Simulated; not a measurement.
# InH₃ (triplet): trial inputs and their diagnosis at scale of all distances = 1.119

3 inputs are run for InH₃ (triplet) as typed; the log has to tell whether the result can be used and what must change.

Computed with an electronic-structure code, Gaussian basis. Level: the settings change from run to run.

12 further runs of the same task are left out: 4 for a known fault of the program, 6 that didn't finish, 2 set aside as unsound or not needed.

**1. The system**

The geometry derives from a PBE0/def2-TZVP stationary point (not a proven minimum). All distances are scaled together. No spin-orbit coupling is included. Elements past krypton take def2 core potentials.

4 atoms, charge 0, spin multiplicity 3.

Atoms are counted from 1 here; the program's logs count them from 0.

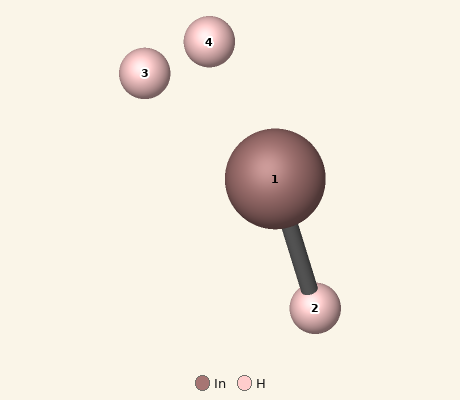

The geometry (indium brown, hydrogen pink); atoms are numbered from 1 in the order of the file.

Coordinates:

```xyz
4
H3In
In    0.00000    0.01906   -0.04303
H     0.00000   -1.93175   -0.30955
H     0.43031   -0.11978    2.60587
H    -0.43031   -0.11978    2.60587
```

**2. Attempt 1**

File in.yaml:

```yaml
crystal:
  periodic: [false, false, false]
  atoms:
    - {symbol: In, position_ang: [0.000000, 0.019061, -0.043034]}
    - {symbol: H, position_ang: [0.000000, -1.931748, -0.309551]}
    - {symbol: H, position_ang: [0.430306, -0.119778, 2.605867]}
    - {symbol: H, position_ang: [-0.430306, -0.119778, 2.605867]}
basis:
  gaussian: {orbitals: def2-SVP}
magnetization: {spin_polarized: false, initial_magnetization: 2}
correlation: {method: sc_nevpt2, electrons: outside_noble_gas, active_space: {window: {electrons: 2, orbitals: 9}}}
output: {forces: true}
```

Command:

```console
dft run in.yaml --threads 1 --pin off --events-out ev --progress --plain --max-ram 2393MiB
```

Standard output:

```text
Functional definition: HF
  name "HF"
  cite "Fock, Z. Phys. 61, 126 (1930) doi:10.1007/BF01340294"
  parent pbe
  exchange = exact_x
  correlation = 0
494 factors; integrals over basis functions are off by at most 6.0e-4 eV
mean field evaluation 1: about -5192.0684 eV, gradient 6.3e0 eV
mean field evaluation 2: about -5192.0906 eV, gradient 6.3e0 eV
mean field evaluation 4: about -5192.6770 eV, gradient 1.1e0 eV
mean field evaluation 8: about -5192.7351 eV, gradient 5.2e-1 eV
mean field evaluation 16: about -5192.7588 eV, gradient 1.7e-6 eV
mean field evaluation 32: about -5192.3550 eV, gradient 1.1e0 eV
mean field -5192.75884917 eV, -190.8303679286 hartree, gradient 1.7e-6 eV, S^2 2.000000; 6 other end points of the search recorded, 0 dependent functions left out
reference -5192.75884917 eV, -190.8303679286 hartree; 13, 11 occupied and 28, 30 virtual orbitals, 494 factors
state -5192.85739861 eV, -190.8339895537 hartree
state -5192.85739861 eV, -190.8339895537 hartree; corrected -5194.48803497 eV, -190.8939143346 hartree
WARN: 1 active orbitals are nearly empty or full. The corrections depend on them more than the energy does, and are more stable in an active space without them
the calculation of the forces begins
Error: an active orbital is full or empty, and SC-NEVPT2 has no forces then: leave it out of the active space
```

It took 8 s on 1 thread of Arm Neoverse V2, shared host.

**Diagnosis.** The run stopped with an error. It says: «an active orbital is full or empty, and SC-NEVPT2 has no forces then: leave it out of the active space». Cure: drop the forces, or choose an active space whose orbitals are all partly filled.

**3. Attempt 2**

File in.yaml:

```yaml
crystal:
  periodic: [false, false, false]
  atoms:
    - {symbol: In, position_ang: [0.000000, 0.019061, -0.043034]}
    - {symbol: H, position_ang: [0.000000, -1.931748, -0.309551]}
    - {symbol: H, position_ang: [0.430306, -0.119778, 2.605867]}
    - {symbol: H, position_ang: [-0.430306, -0.119778, 2.605867]}
basis:
  gaussian: {orbitals: def2-SVP}
magnetization: {spin_polarized: false, initial_magnetization: 2}
correlation: {method: sc_nevpt2, electrons: outside_noble_gas, active_space: {window: {electrons: 2, orbitals: 1}}}
accuracy: high
```

Launched as before.

Standard output:

```text
Functional definition: HF
  name "HF"
  cite "Fock, Z. Phys. 61, 126 (1930) doi:10.1007/BF01340294"
  parent pbe
  exchange = exact_x
  correlation = 0
957 factors; integrals over basis functions are off by at most 3.1e-9 eV
mean field evaluation 1: about -5192.0822 eV, gradient 6.3e0 eV
mean field evaluation 2: about -5192.0871 eV, gradient 6.3e0 eV
mean field evaluation 4: about -5192.6795 eV, gradient 1.1e0 eV
mean field evaluation 8: about -5192.7584 eV, gradient 1.5e-1 eV
mean field evaluation 16: about -5192.7589 eV, gradient 1.3e-8 eV
mean field evaluation 32: about -5192.6426 eV, gradient 2.9e0 eV
mean field -5192.75888844 eV, -190.8303693718 hartree, gradient 1.3e-8 eV, S^2 2.000000; 6 other end points of the search recorded, 0 dependent functions left out
reference -5192.75888844 eV, -190.8303693718 hartree; 13, 11 occupied and 28, 30 virtual orbitals, 957 factors
Error: 2 electrons in 1 orbitals form no window around the highest filled level of the reference
```

It took 0.81 s on 1 thread of Arm Neoverse V2, shared host.

Diagnosis: The run stopped with an error. The active window can't be built from these electrons and orbitals. Fix: choose counts that fit the spin, the electrons and the basis.

**4. Attempt 3**

File in.yaml:

```yaml
crystal:
  periodic: [false, false, false]
  atoms:
    - {symbol: In, position_ang: [0.000000, 0.019061, -0.043034]}
    - {symbol: H, position_ang: [0.000000, -1.931748, -0.309551]}
    - {symbol: H, position_ang: [0.430306, -0.119778, 2.605867]}
    - {symbol: H, position_ang: [-0.430306, -0.119778, 2.605867]}
basis:
  gaussian: {orbitals: def2-SVP}
magnetization: {spin_polarized: false, initial_magnetization: 2}
correlation: {method: fic_mrcisd_q, electrons: outside_noble_gas, active_space: {window: {electrons: 4, orbitals: 4}, states: [{multiplicity: 3, weights: [1, 1]}], root: 2}}
scf: {lower_state_search: light}
```

The command is unchanged.

Standard output:

```text
Error: the active space averages no state 2, counted from zero
```

Wall time 0.03 s (1 thread of Arm Neoverse V2, shared host).

Diagnosis: The run was refused. The root asked for lies beyond the states averaged. Cure: average more states or name a lower root.

**5. Summary**

```csv
attempt,level,ended,cause,time
1,"NEVPT2(2,9)/def2-SVP",stopped by an error,"an active orbital is full or empty, and SC-NEVPT2 has no forces then: leave it out of the active space",8 s
2,"NEVPT2(2,1)/def2-SVP",stopped by an error,the active window can't be built from these electrons and orbitals,0.81 s
3,"MRCISD+Q(4,4)/def2-SVP",refused,the root asked for lies beyond the states averaged,0.03 s
```

2 stopped by an error, 1 refused.
